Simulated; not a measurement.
**HSF (triplet): trial inputs and their diagnosis**

3 inputs are run for HSF (triplet) as typed; the log has to tell whether the result can be used and what must change.

Method: the settings change from run to run; program: unnamed code, Gaussian basis.

26 further runs of the same task are left out: 13 for a known fault of the program, 7 that didn't finish, 6 set aside as unsound or not needed.

## (1) The system

The geometry is a PBE0/def2-TZVP stationary point (not a proven minimum) of the parent state, kept for this charge and spin.

3 atoms, charge 0, spin multiplicity 3.

Atoms are counted from 1 here; the program's logs count them from 0.

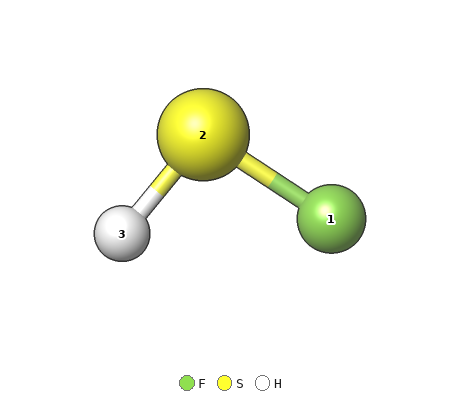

The structure; fluorine green, sulfur yellow, hydrogen white; atoms are numbered from 1 in the order of the file.

## (2) Input 1

in.yaml

```yaml
crystal:
  periodic: [false, false, false]
  atoms:
    - {symbol: F, position_ang: [0.000000, 0.043080, 1.028580]}
    - {symbol: S, position_ang: [0.000000, -0.065184, -0.583802]}
    - {symbol: H, position_ang: [0.000000, 1.261654, -0.815305]}
basis:
  gaussian: {orbitals: cc-pVDZ}
magnetization: {spin_polarized: false, initial_magnetization: 2}
correlation: {method: sc_nevpt2, electrons: outside_noble_gas, active_space: {window: {electrons: 2, orbitals: 5}}}
output: {forces: true}
```

Started as:

```console
$ dft run in.yaml --threads 1 --pin off --events-out ev --progress --plain --max-ram 2393MiB
```

Log:

```text
Functional definition: HF
  name "HF"
  cite "Fock, Z. Phys. 61, 126 (1930) doi:10.1007/BF01340294"
  parent pbe
  exchange = exact_x
  correlation = 0
367 factors; integrals over basis functions are off by at most 7.9e-4 eV
mean field evaluation 1: about -13533.3829 eV, gradient 2.2e1 eV
mean field evaluation 2: about -13533.4304 eV, gradient 2.2e1 eV
mean field evaluation 4: about -13534.5509 eV, gradient 2.9e0 eV
mean field evaluation 8: about -13534.5842 eV, gradient 2.3e-1 eV
mean field evaluation 16: about -13534.5847 eV, gradient 2.4e-6 eV
mean field -13534.58467129 eV, -497.3868125988 hartree, gradient 2.4e-6 eV, S^2 2.000000; 0 other end points of the search recorded, 0 dependent functions left out
reference -13534.58467129 eV, -497.3868125988 hartree; 14, 12 occupied and 23, 25 virtual orbitals, 367 factors
state -13534.67810669 eV, -497.3902462866 hartree
state -13534.67810669 eV, -497.3902462866 hartree; corrected -13543.23290095 eV, -497.7046291768 hartree
WARN: 1 active orbitals are nearly empty or full. The corrections depend on them more than the energy does, and are more stable in an active space without them
the calculation of the forces begins
Error: an active orbital is full or empty, and SC-NEVPT2 has no forces then: leave it out of the active space
```

Wall time 0.99 s (1 thread of Arm Neoverse V1, shared host).

**Diagnosis.** The run stopped with an error. It says: «an active orbital is full or empty, and SC-NEVPT2 has no forces then: leave it out of the active space». Cure: drop the forces, or choose an active space whose orbitals are all partly filled.

## (3) Input 2

in.yaml

```yaml
crystal:
  periodic: [false, false, false]
  atoms:
    - {symbol: F, position_ang: [0.000000, 0.043080, 1.028580]}
    - {symbol: S, position_ang: [0.000000, -0.065184, -0.583802]}
    - {symbol: H, position_ang: [0.000000, 1.261654, -0.815305]}
basis:
  gaussian: {orbitals: STO-3G}
magnetization: {spin_polarized: false, initial_magnetization: 2}
correlation: {active_space: {window: {electrons: 20, orbitals: 14}}}
```

Same command.

Log:

```text
Functional definition: HF
  name "HF"
  cite "Fock, Z. Phys. 61, 126 (1930) doi:10.1007/BF01340294"
  parent pbe
  exchange = exact_x
  correlation = 0
178 factors; integrals over basis functions are off by at most 2.0e-5 eV
mean field evaluation 1: about -13373.6976 eV, gradient 1.1e1 eV
mean field evaluation 2: about -13373.8245 eV, gradient 1.1e1 eV
mean field evaluation 4: about -13375.3761 eV, gradient 1.3e0 eV
mean field evaluation 8: about -13375.4332 eV, gradient 2.3e-1 eV
mean field evaluation 16: about -13363.1690 eV, gradient 3.5e1 eV
mean field evaluation 32: about -13374.6325 eV, gradient 1.3e0 eV
mean field -13375.43873139 eV, -491.5383071806 hartree, gradient 1.4e-6 eV, S^2 2.000000; 5 other end points of the search recorded, 0 dependent functions left out
reference -13375.43873139 eV, -491.5383071806 hartree; 14, 12 occupied and 1, 3 virtual orbitals, 178 factors
Error: 20 electrons in 14 orbitals form no window around the highest filled level of the reference
```

Run time: 0.15 s. Hardware: 1 thread of Arm Neoverse V1, shared host.

Diagnosis: The run stopped with an error. The active window can't be built from these electrons and orbitals. Fix: choose counts that fit the spin, the electrons and the basis.

## (4) Input 3

in.yaml

```yaml
crystal:
  periodic: [false, false, false]
  atoms:
    - {symbol: F, position_ang: [0.050000, -0.065184, -0.583802]}
    - {symbol: S, position_ang: [0.000000, -0.065184, -0.583802]}
    - {symbol: H, position_ang: [0.000000, 1.261654, -0.815305]}
basis:
  gaussian: {orbitals: aug-cc-pVDZ}
magnetization: {spin_polarized: true, initial_magnetization: 2}
hamiltonian: {xc: {name: B3LYP}}
correlation: {method: ccsd, electrons: valence}
output: {forces: true}
```

The command is unchanged.

Log:

```text
Functional definition: B3LYP
  name "B3LYP"
  cite "Stephens, Devlin, Chabalowski & Frisch, J. Phys. Chem. 98, 11623 (1994) doi:10.1021/j100096a001"
  cite "Becke, Phys. Rev. A 38, 3098 (1988) doi:10.1103/PhysRevA.38.3098"
  cite "Lee, Yang & Parr, Phys. Rev. B 37, 785 (1988) doi:10.1103/PhysRevB.37.785"
  cite "Vosko, Wilk & Nusair, Can. J. Phys. 58, 1200 (1980) doi:10.1139/p80-159"
  parameter a0 = 0.2
  parameter ax = 0.72
  parameter ac = 0.81
  exchange = (1 - a0 - ax)*slater_x + ax*b88_x + a0*exact_x
  correlation = (1 - ac)*vwn_rpa_c + ac*lyp_c
572 factors; integrals over basis functions are off by at most 5.1e-4 eV
mean field evaluation 1: about 16572.3725 eV, gradient 8.5e1 eV
mean field evaluation 2: about 16567.3250 eV, gradient 8.2e1 eV
mean field evaluation 4: about 16560.0494 eV, gradient 5.0e1 eV
mean field evaluation 8: about 16548.5537 eV, gradient 1.2e1 eV
mean field evaluation 16: about 16547.7879 eV, gradient 1.0e-2 eV
mean field evaluation 32: about 16547.4727 eV, gradient 9.3e-2 eV
mean field evaluation 64: about 16547.4746 eV, gradient 9.2e-2 eV
mean field evaluation 96: about 16585.4747 eV, gradient 5.6e1 eV
a density is far from that of the atoms, so the factors are made again for it
641 factors; integrals over basis functions are off by at most 2.8e-4 eV
mean field evaluation 128: about 16560.0491 eV, gradient 5.0e1 eV
mean field evaluation 160: about 16567.3248 eV, gradient 8.2e1 eV
Error: SIGTERM received: run cancelled behind 167 evaluations of the mean field
```

Wall time 79 s (1 thread of Arm Neoverse V1, shared host).

What is wrong: The run was cut at its time limit. One atom lies on top of another. The shortest distance is 0.05 Å, against 1.35 Å in the geometry of step 1. Fix: restore its position.

## (5) Summary

```tsv
input	level	ended	cause	time
1	NEVPT2(2,5)/cc-pVDZ	stopped by an error	an active orbital is full or empty, and SC-NEVPT2 has no forces then: leave it out of the active space	0.99 s
2	CASSCF(20,14)/STO-3G	stopped by an error	the active window can't be built from these electrons and orbitals	0.15 s
3	CCSD/aug-cc-pVDZ	cut at its time limit	one atom lies on top of another	79 s
```

2 stopped by an error, 1 cut at its time limit.
